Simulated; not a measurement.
# ZnGeP2 (I-42d): a band-gap study from PBE to G0W0 at the band limit, part 3 of 3

The study climbs from cheap functionals to G0W0 on ZnGeP2 (I-42d) and then asks what each convergence step is worth.

Density functionals, hybrids, G0W0, plane waves, PAW. Known limits of the many-body steps: not at the basis limit; no spin-orbit coupling.

So far. Step 11 (G0W0, 4×4×4 mesh, 443 empty bands, screening to 114 eV): Against the run with 4×4×4 mesh, 156 empty bands, screening to 57 eV, the gap moves by +0.11 eV.

The database entry behind the starting cell differs from later determinations by our own check (c about 0.5 % long), so it need not match the best structure at ambient conditions.

In doubt: masses and optical values from hybrid runs of this build are listed as unsure (steps 13, 16), which bears on the screening that GW takes from such a start.

## (12) G0W0, 4×4×4 mesh, 953 empty bands, screening to 190 eV

Level of this step: G0W0 on PBE, plane waves, PAW.

File input.yaml:

```yaml
crystal:
  lattice:
    - [-2.73, 2.73, 5.38]
    - [2.73, -2.73, 5.38]
    - [2.73, 2.73, -5.38]
  atoms:
    - { symbol: Zn, position: [0.0, 0.0, 0.0] }
    - { symbol: Zn, position: [0.75, 0.25, 0.5] }
    - { symbol: Ge, position: [0.5, 0.5, 0.0] }
    - { symbol: Ge, position: [0.25, 0.75, 0.5] }
    - { symbol: P, position: [0.375, 0.3778799897, 0.5028799897] }
    - { symbol: P, position: [0.6221200103, 0.125, 0.9971200103] }
    - { symbol: P, position: [0.875, 0.8721200103, 0.4971200103] }
    - { symbol: P, position: [0.1278799897, 0.625, 0.0028799897] }
kpoints:
  mp_grid: { grid: [4, 4, 4] }
hamiltonian:
  xc: pbe
scf:
  occupations: { method: fixed }
gw:
  n_empty_bands: 953
  ecut_chi: 190.0
  qp_bands: [v2, c2]
  qp_kpoints: band_edges
  screening: { model: contour_deformation }
```

The run is started by

```bash
> dft run input.yaml --threads 3 --pin off --max-ram 92160MiB --backend cuda --events-out ev --progress --plain --runs-dir out --devices 1 --max-vram 13GiB
```

Numbers of over 12 decimals in the logs are rounded to 6 here.

The log of the run:

```text
GPUs: using 1 of 1 available (devices: 1).
[...]
GPU FFT provider: cuFFT
GPU libraries: cuBLAS 13.8.2, cuFFT 12.4.0, cuSOLVER 12.3.4
Crystal: 8 atoms, lattice volume = 160.386 Å³
Basis set: ecut = 420 eV, 3081 PW (Γ)
Bands: 44, of which v1, the nominal top of the filled ones, is band 36 counted from 1 (35 counted from 0)
Symmetry: 8 space group operations
[...]
k-points: 13 of 64 (time reversal used)
[...]
GPU buffer pool allocated for 91125 grid points (all kernels)
[...]
SCF iter   1: F=—  HF=-18252.569175 eV  |F-HF|=—  |Δ(HF+E_count)|=         —  Δρ=6.40e-4  dr2=3.59e-4  ethr=1.77e-3  ⟨swp⟩=5.1  Hψ=2194  notcnv=0  defer=61
[...]
SCF iter   7: F=-18252.565913 eV  HF=-18252.565913 eV  |F-HF|=7.27e-9  |Δ(HF+E_count)|=   2.08e-7  Δρ=1.75e-6  dr2=5.48e-9  ethr=1.39e-10  ⟨swp⟩=12.1  Hψ=2479  notcnv=0
SCF 1 converged in 7 iterations: F = -18252.565913 eV  dr2 = 5.48e-9
[...]
G₀W₀ screening: q 1/13
[... further progress lines ...]
[...]
SCF converged after 7 iterations
Free energy (F): -18252.565913 eV
[...]
Internal energy: -18252.565913 eV  (E = F + TS)
E sigma→0 (E₀):  -18252.565913 eV
Fermi energy:    7.334774 eV
[...]
--- Band table (eV; the first three rows and the last of 13) ---
  k-point 0: bands = [... 32 lower, 4.7614, 7.2530, 7.2530, 7.3348, 8.6624, 8.7349, 8.9515, 10.4792, ... 4 higher]
  k-point 1: bands = [... 32 lower, 5.2171, 5.5731, 6.0652, 7.0140, 9.1708, 9.4132, 10.2980, 11.0496, ... 4 higher]
  k-point 2: bands = [... 32 lower, 6.1341, 6.1341, 6.5867, 6.5867, 8.5310, 8.5310, 10.3444, 10.3444, ... 4 higher]
  k-point 12: bands = [... 32 lower, 5.4135, 5.4135, 5.9800, 5.9800, 8.5756, 8.5756, 8.8211, 8.8211, ... 4 higher]
[...]
0    35      7.2530   -18.1191     1.2003   -16.2974  0.7570     6.6258     6.6316  root
     0    36      7.3348   -18.1300     1.2151   -16.2933  0.7565     6.7073     6.7132  root
     0    37      8.6624   -11.2074    -4.1522   -15.4946  0.7670     8.7977     8.7975  root
     0    38      8.7349    -7.7564    -3.7251   -11.3545  0.7834     8.6081     8.6078  root
     1    35      6.0652   -17.2019     1.7376   -14.8005  0.7453     5.3916     5.4014  root
     1    36      7.0140   -17.9259     1.3335   -15.9538  0.7550     6.3689     6.3756  root
     1    37      9.1708    -8.7259    -3.9393   -12.6425  0.7731     9.1482     9.1482  root
     1    38      9.4132   -10.5959    -4.1256   -14.8232  0.7574     9.5151     9.5149  root
     2    35      6.5867   -17.8092     1.6559   -15.4782  0.7500     5.9030     5.9116  root
     2    36      6.5867   -17.8092     1.6559   -15.4782  0.7500     5.9030     5.9116  root
     2    37      8.5310   -10.2345    -3.8646   -14.1503  0.7708     8.5822     8.5822  root
     2    38      8.5310   -10.2345    -3.8646   -14.1503  0.7708     8.5822     8.5822  root
     3    35      6.4448   -17.0823     1.3853   -15.0637  0.7526     5.8041     5.8114  root
     3    36      6.9418   -17.7229     1.3118   -15.7816  0.7547     6.3059     6.3124  root
     3    37      9.4172   -10.3201    -4.0057   -14.3862  0.7608     9.4776     9.4775  root
     3    38      9.6791    -9.6503    -4.2178   -13.9348  0.7594     9.7458     9.7457  root
     6    35      6.6633   -17.7698     1.4940   -15.6209  0.7524     6.0008     6.0085  root
     6    36      6.6982   -17.6503     1.4592   -15.5427  0.7526     6.0424     6.0498  root
     6    37      8.8212   -10.0020    -3.9402   -14.0022  0.7684     8.8813     8.8812  root
     6    38      9.1411    -9.2146    -3.9385   -13.1534  0.7694     9.1413     9.1414  root
     8    35      6.5847   -17.2655     1.3614   -15.2688  0.7537     5.9424     5.9495  root
     8    36      6.5847   -17.2655     1.3614   -15.2688  0.7537     5.9424     5.9495  root
     8    37      8.7358    -8.3444    -3.7962   -12.0896  0.7778     8.6849     8.6848  root
     8    38      9.2371   -10.2164    -3.9290   -14.1953  0.7610     9.2870     9.2869  root
[...]
10    35      6.1065   -17.6514     1.6920   -15.2877  0.7478     5.4257     5.4349  root
    10    36      6.4878   -17.5199     1.6936   -15.1502  0.7485     5.8028     5.8119  root
    10    37      8.9647    -9.0072    -3.8932   -12.9120  0.7710     8.9764     8.9764  root
    10    38      9.8824    -9.2277    -4.4250   -13.7609  0.7582     9.9907     9.9905  root
    12    35      5.9800   -17.1986     1.8940   -14.6125  0.7435     5.2772     5.2880  root
    12    36      5.9800   -17.1986     1.8940   -14.6125  0.7435     5.2772     5.2880  root
    12    37      8.5756    -9.3569    -3.7327   -13.0725  0.7724     8.5585     8.5585  root
    12    38      8.5756    -9.3569    -3.7327   -13.0725  0.7724     8.5585     8.5585  root
```

Wall time 1.7 min (1 × NVIDIA H100 80GB HBM3 (shared by 6 runs) with 3 threads of AMD EPYC 7R13 (Zen 3), shared host); peak memory 3.6 GiB; 2.9 min of CPU time.

This step gave:

| Quantity | Value |
| --- | --- |
| bands summed | 989 |
| RPA ε∞ on this mesh (eigenvalues) | 12.73, 12.73, 13.18 |
| plane waves in the screening matrix | 977 |
| q-points in the mesh | 64 |
| G0W0 gap on the mesh | 1.845 eV |
| k of the valence top | 0, 0, 0 |
| k of the conduction bottom | -0.5, -0.5, -0.5 |
| starting gap on the mesh | 1.196 eV |
| Z at the valence top | 0.7565 |
| Z at the conduction bottom | 0.7724 |
| least direct G0W0 gap on the computed points | 1.895 eV |

Against the run with 4×4×4 mesh, 443 empty bands, screening to 114 eV, the gap moves by +0.03 eV.

Limits: finite bands, cutoff and mesh; no spin-orbit coupling. v1 is the top filled band, c1 the lowest empty one. The levels before and after the correction (eV, zero at the valence-band top of each column):

```
           conduction bottom  valence top
Kohn-Sham               1.20         0.00
     G0W0               1.85         0.00
```

```
                            level  occupation  energy (eV)
Kohn-Sham                    Γ v2           2       -0.082
Kohn-Sham                    Γ v1           2        0.000
Kohn-Sham                    Γ c1           0        1.328
Kohn-Sham                    Γ c2           0        1.400
Kohn-Sham  (-0.5 -0.5 -0.5) v2-v1           2       -1.355
Kohn-Sham  (-0.5 -0.5 -0.5) c1-c2           0        1.241
     G0W0                    Γ v2           2       -0.082
     G0W0                    Γ v1           2        0.000
     G0W0                    Γ c1           0        2.084
     G0W0                    Γ c2           0        1.895
     G0W0  (-0.5 -0.5 -0.5) v2-v1           2       -1.425
     G0W0  (-0.5 -0.5 -0.5) c1-c2           0        1.845
```

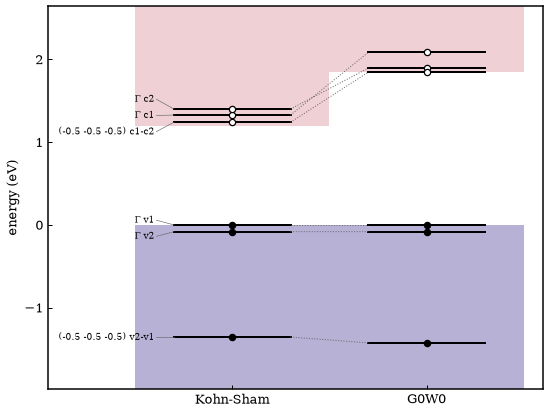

Levels before and after the correction. Shaded: valence and conduction bands. Filled marks are occupied levels, open marks empty ones.

How the two edges are built up, in eV (the quasiparticle level is the starting level plus Σx plus Σc less Vxc):

```
      run               edge  start      Σx     Σc     Vxc     Z    QP
192 bands        valence top   7.33  -18.13   1.66  -16.29  0.76  7.16
192 bands  conduction bottom   8.73   -7.76  -3.46  -11.35  0.78  8.87
479 bands        valence top   7.33  -18.13   1.36  -16.29  0.76  6.86
479 bands  conduction bottom   8.58   -9.36  -3.62  -13.07  0.77  8.68
989 bands        valence top   7.33  -18.13   1.22  -16.29  0.76  6.71
989 bands  conduction bottom   8.58   -9.36  -3.73  -13.07  0.77  8.56
```

 Where G0W0 reorders the edges (192 bands, 479 bands and 989 bands), the two states listed lie further apart at the start than the starting gap.

## (13) G0W0@HSE06, 4×4×4 mesh, 443 empty bands, screening to 114 eV

One-shot GW remembers its start. Another functional's orbitals and levels show by how much. Bands and cutoff differ from the step before, so it is read against an earlier run that matches them.

This step: G0W0 on HSE06, plane waves, PAW.

input.yaml: that of step 12 with these lines changed.

```diff
@@ -17,3 +17,3 @@
 hamiltonian:
-  xc: pbe
+  xc: hse06
 scf:
@@ -21,4 +21,4 @@
 gw:
-  n_empty_bands: 953
-  ecut_chi: 190.0
+  n_empty_bands: 443
+  ecut_chi: 114
   qp_bands: [v2, c2]
```

The log of the run:

```text
GPUs: using 1 of 1 available (devices: 1).
[...]
GPU FFT provider: cuFFT
GPU libraries: cuBLAS 13.8.2, cuFFT 12.4.0, cuSOLVER 12.3.4
Crystal: 8 atoms, lattice volume = 160.386 Å³
Basis set: ecut = 420 eV, 3081 PW (Γ)
Bands: 44, of which v1, the nominal top of the filled ones, is band 36 counted from 1 (35 counted from 0)
Symmetry: 8 space group operations
[...]
k-points: 13 of 64 (time reversal used)
[...]
1    37      9.4604    -8.1271    -3.7347   -11.8384  0.8011     9.4371     9.4371  root
     1    38      9.8262   -10.1518    -3.8965   -14.1404  0.7868     9.9183     9.9182  root
[...]
12    35      5.3920   -16.8347     1.8100   -14.8499  0.7742     5.2168     5.2172  root
    12    36      5.3920   -16.8347     1.8100   -14.8499  0.7742     5.2168     5.2172  root
    12    37      8.8306    -8.6814    -3.5779   -12.2766  0.8006     8.8479     8.8479  root
    12    38      8.8306    -8.6814    -3.5779   -12.2766  0.8006     8.8479     8.8479  root
[key lines of the parts left out:]
Free energy (F): -18256.316512 eV
Fermi energy:    6.880907 eV
```

Elapsed: 92 s, on 1 × NVIDIA H100 80GB HBM3 (shared by 6 runs) with 3 threads; peak memory 2.3 GiB; 2.3 min of CPU time.

This step gave:

```yaml
bands_summed: 479
rpa_eps_infinity_on_this_mesh_eigenvalues: 8.544, 8.544, 8.695
plane_waves_in_the_screening_matrix: 445
g0w0_gap_on_the_mesh: 2.132 eV
k_of_the_valence_top: 0, 0, 0
k_of_the_conduction_bottom: 0, 0, 0
starting_gap_on_the_mesh: 1.950 eV
least_direct_g0w0_gap_on_the_computed_points: 2.132 eV
```

Against the run with 4×4×4 mesh, 443 empty bands, screening to 114 eV on PBE, the gap moves by +0.31 eV, while the start moved by +0.75 eV.

## (14) G0W0@PBE, 4×4×4 mesh, 443 empty bands, screening to 114 eV, plasmon pole

A plasmon pole stands in for the full frequency dependence of the screening; this run shows what that costs in accuracy.

This step: G0W0 on PBE, plane waves, PAW.

input.yaml: that of step 13 with these lines changed.

```diff
@@ -17,3 +17,3 @@
 hamiltonian:
-  xc: hse06
+  xc: pbe
 scf:
@@ -25,2 +25,2 @@
   qp_kpoints: band_edges
-  screening: { model: contour_deformation }
+  screening: { model: godby_needs }
```

The log of the run:

```text
GPUs: using 1 of 1 available (devices: 1).
[...]
GPU FFT provider: cuFFT
GPU libraries: cuBLAS 13.8.2, cuFFT 12.4.0, cuSOLVER 12.3.4
Crystal: 8 atoms, lattice volume = 160.386 Å³
Basis set: ecut = 420 eV, 3081 PW (Γ)
Bands: 44, of which v1, the nominal top of the filled ones, is band 36 counted from 1 (35 counted from 0)
Symmetry: 8 space group operations
[...]
k-points: 13 of 64 (time reversal used)
[...]
1    38      9.4132   -10.5959    -3.9292   -14.8232  0.7789     9.7119     9.7113  root
[...]
12    35      5.9800   -17.1986     1.9947   -14.6125  0.7704     5.3862     5.3886  root
    12    36      5.9800   -17.1986     1.9947   -14.6125  0.7704     5.3862     5.3886  root
    12    37      8.5756    -9.3569    -3.6098   -13.0725  0.7897     8.6815     8.6814  root
    12    38      8.5756    -9.3569    -3.6098   -13.0725  0.7897     8.6815     8.6814  root
[key lines of the parts left out:]
SCF converged after 7 iterations
Free energy (F): -18252.565913 eV
Fermi energy:    7.334774 eV
```

The job ended after 40 s (1 × NVIDIA H100 80GB HBM3 (shared by 6 runs) with 3 threads; peak memory 2.8 GiB).

Numbers from this step:

```
bands summed                                 : 479
plasmon-pole fit frequency                   : 24.88 eV
RPA ε∞ on this mesh (eigenvalues)            : 12.72, 12.72, 13.18
plane waves in the screening matrix          : 445
G0W0 gap on the mesh                         : 1.797 eV
k of the valence top                         : 0, 0, 0
k of the conduction bottom                   : 0, 0, 0
starting gap on the mesh                     : 1.196 eV
least direct G0W0 gap on the computed points : 1.797 eV
```

Against the run with 4×4×4 mesh, 443 empty bands, screening to 114 eV, the gap moves by −0.02 eV.

## (15) G0W0@PBE, 4×4×4 mesh, 443 empty bands, screening to 114 eV, hard PAW files

Other atomic data (hard PAW) test the pseudisation: the cutoff goes from 420 to 820 eV and the valence electrons from 72 to 88, which opens shells that were frozen.

input.yaml: that of step 14 with these lines changed.

```diff
@@ -18,2 +18,3 @@
   xc: pbe
+  pseudopotentials: { kind: paw, source: dft }
 scf:
@@ -25,2 +26,2 @@
   qp_kpoints: band_edges
-  screening: { model: godby_needs }
+  screening: { model: contour_deformation }
```

The log of the run:

```text
GPUs: using 1 of 1 available (devices: 1).
[...]
GPU FFT provider: cuFFT
GPU libraries: cuBLAS 13.8.2, cuFFT 12.4.0, cuSOLVER 12.3.4
Crystal: 8 atoms, lattice volume = 160.386 Å³
Basis set: ecut = 820 eV, 8557 PW (Γ)
Bands: 53, of which v1, the nominal top of the filled ones, is band 44 counted from 1 (43 counted from 0)
Symmetry: 8 space group operations
[...]
k-points: 13 of 64 (time reversal used)
[...]
1    46     10.3293   -10.6106    -3.9503   -14.8335  0.7580    10.6032    10.6020  root
[...]
12    43      6.8944   -17.2050     2.0362   -14.6203  0.7442     6.3395     6.3459  root
    12    44      6.8944   -17.2050     2.0362   -14.6203  0.7442     6.3395     6.3459  root
    12    45      9.4901    -9.3612    -3.6065   -13.0796  0.7729     9.6022     9.6020  root
    12    46      9.4901    -9.3612    -3.6065   -13.0796  0.7729     9.6022     9.6020  root
[key lines of the parts left out:]
SCF converged after 9 iterations
Free energy (F): -26589.234514 eV
Fermi energy:    8.247547 eV
```

Wall time 84 s (1 × NVIDIA H100 80GB HBM3 (shared by 6 runs) with 3 threads); peak memory 2.6 GiB.

This step gave:

| Item | Value |
| --- | --- |
| bands summed | 487 |
| RPA ε∞ on this mesh (eigenvalues) | 12.71, 12.71, 13.16 |
| plane waves in the screening matrix | 445 |
| G0W0 gap on the mesh | 1.814 eV |
| k of the valence top | 0, 0, 0 |
| k of the conduction bottom | -0.5, -0.5, -0.5 |
| starting gap on the mesh | 1.199 eV |
| least direct G0W0 gap on the computed points | 1.821 eV |

Against the run with 4×4×4 mesh, 443 empty bands, screening to 114 eV, the gap moves by −0.005 eV.

## (16) G0W0@PBE0, 4×4×4 mesh, 443 empty bands, screening to 114 eV

This step: G0W0 on PBE0, plane waves, PAW.

input.yaml: that of step 15 with these lines changed.

```diff
@@ -17,4 +17,3 @@
 hamiltonian:
-  xc: pbe
-  pseudopotentials: { kind: paw, source: dft }
+  xc: pbe0
 scf:
```

The log of the run:

```text
GPUs: using 1 of 1 available (devices: 1).
[...]
GPU FFT provider: cuFFT
GPU libraries: cuBLAS 13.8.2, cuFFT 12.4.0, cuSOLVER 12.3.4
Crystal: 8 atoms, lattice volume = 160.386 Å³
Basis set: ecut = 420 eV, 3081 PW (Γ)
Bands: 44, of which v1, the nominal top of the filled ones, is band 36 counted from 1 (35 counted from 0)
Symmetry: 8 space group operations
[...]
k-points: 13 of 64 (time reversal used)
[...]
1    37      9.7936    -8.1024    -3.6488   -11.4873  0.8139     9.5302     9.5297  root
     1    38     10.1573   -10.1284    -3.8180   -13.8078  0.8008    10.0188    10.0186  root
[...]
12    35      5.0242   -16.8545     1.7210   -15.2245  0.7895     5.1151     5.1152  root
    12    36      5.0242   -16.8545     1.7210   -15.2245  0.7895     5.1151     5.1152  root
    12    37      9.1578    -8.6505    -3.5008   -11.9286  0.8135     8.9354     8.9350  root
    12    38      9.1578    -8.6505    -3.5008   -11.9286  0.8135     8.9354     8.9350  root
[key lines of the parts left out:]
Free energy (F): -18257.177150 eV
Fermi energy:    6.551165 eV
```

Elapsed: 83 s, on 1 × NVIDIA H100 80GB HBM3 (shared by 6 runs) with 3 threads; peak memory 2.3 GiB.

Numbers from this step:

```
bands summed                                 : 479
RPA ε∞ on this mesh (eigenvalues)            : 7.426, 7.426, 7.525
plane waves in the screening matrix          : 445
G0W0 gap on the mesh                         : 2.294 eV
k of the valence top                         : 0, 0, 0
k of the conduction bottom                   : 0, 0, 0
starting gap on the mesh                     : 2.607 eV
least direct G0W0 gap on the computed points : 2.294 eV
```

Against the run with 4×4×4 mesh, 443 empty bands, screening to 114 eV on HSE06, the gap moves by +0.16 eV, while the start moved by +0.66 eV.

## (17) The ladder

Times are wall times on 1 × NVIDIA H100 80GB HBM3 (shared by 6 runs) with 3 threads of AMD EPYC 7R13 (Zen 3), shared host, good to a factor of about two. G0W0 rows are gaps on the mesh, lowered by the amount that the mesh misses the start's edges, a rough step that assumes the same correction there.

```
                                   level  gap (eV)  least direct gap (eV)     time
                                     PBE      1.20                   1.33    7.8 s
                                     LDA      1.06                   1.15    7.2 s
                                 PBE+SOC      1.19                   1.32    9.8 s
                                   HSE06      1.95                   2.04     36 s
                                    PBE0      2.61                   2.70     33 s
                                DDH-PBE0      1.66                   1.82  1.8 min
              G0W0@PBE (156 empty bands)      1.71                      -     20 s
              G0W0@PBE (443 empty bands)      1.82                      -     39 s
              G0W0@PBE (953 empty bands)      1.85                      -  1.7 min
            G0W0@HSE06 (443 empty bands)      2.13                      -     92 s
G0W0@PBE (443 empty bands, plasmon pole)      1.80                      -     40 s
    G0W0@PBE (443 empty bands, hard PAW)      1.81                      -     84 s
             G0W0@PBE0 (443 empty bands)      2.29                      -     83 s
```

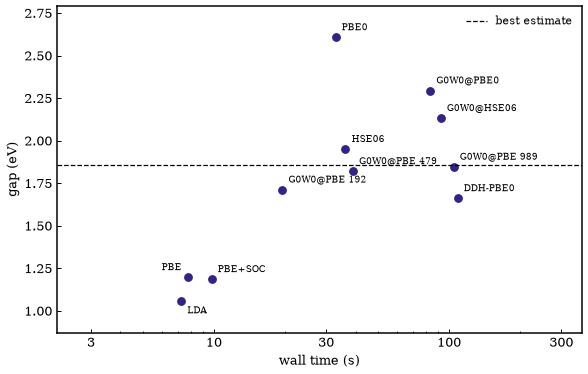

Result against wall time.

## (18) Adding up the best estimate

```
                                                                   term      eV  running total (eV)
                                             G0W0 on the mesh, top rung   1.845               1.845
to the limit, by a line in one over the bands through the two top rungs  +0.024               1.870
                                            spin-orbit change, from PBE  −0.012               1.858
```

Changes that are not added in, each against a run with equal bands and cutoff:

```
                                 change     eV
                            start HSE06  +0.31
plasmon pole in place of full frequency  −0.02
                         hard PAW files  −0.01
                             start PBE0  +0.47
```

## (19) Summary of results

```yaml
pbe_gap: 1.20 eV, indirect
hse06: 1.95 eV
pbe0: 2.61 eV
ddh_pbe0: 1.66 eV
g0w0_top_rung_on_the_mesh: 1.85 eV
best_estimate_g0w0_pbe_with_spin_orbit_change: 1.86 eV
gw_settings_of_the_top_rung: 4×4×4 mesh, 953 empty bands, screening to 190 eV
known_limits: one-shot GW, static lattice; one k mesh, untested
```

The best estimate for G0W0@PBE is 1.86 eV, indirect by PBE+SOC, against 1.19 eV at the start (both with spin-orbit coupling). The limit rests on the two highest rungs; the steps between rungs are +0.108 and +0.026 eV, and the pair below can't check it. Of the changes left open the largest, +0.47 eV, comes from starting at PBE0. Among the functionals HSE06 comes nearest: +0.08 eV from the estimate without its spin-orbit term (1.87 eV). That ranking leans on the start chosen for G0W0. The RPA ε∞ on the GW mesh averages 12.9 against 12.0 from perturbation theory, which takes a denser mesh of its own and holds the xc response as well. G0W0 reorders the edges: the states that bound its gap lie 1.24 eV apart at the start, not 1.20 eV. All runs took 13 min, 58 % of it in G0W0.

[Paths, hosts, dates, memory and timing lines, banners, echoed tables and standing remarks are left out of the program output.]

[Logs are printed without paths, hosts, clocks, repeated set-up lines and the standing remarks that a program may print on its own settings, such as how far it seeks lower states.]

[Runs of the session that timed out or met a known fault of the program may be left out.]

[Cells called generated may have been cut or substituted from an entry of the Crystallography Open Database or the Materials Project.]

[Hosts, paths, dates, database ids (printed as entryN), source tags and the programs' standing remarks are cut or masked in the printed files.]
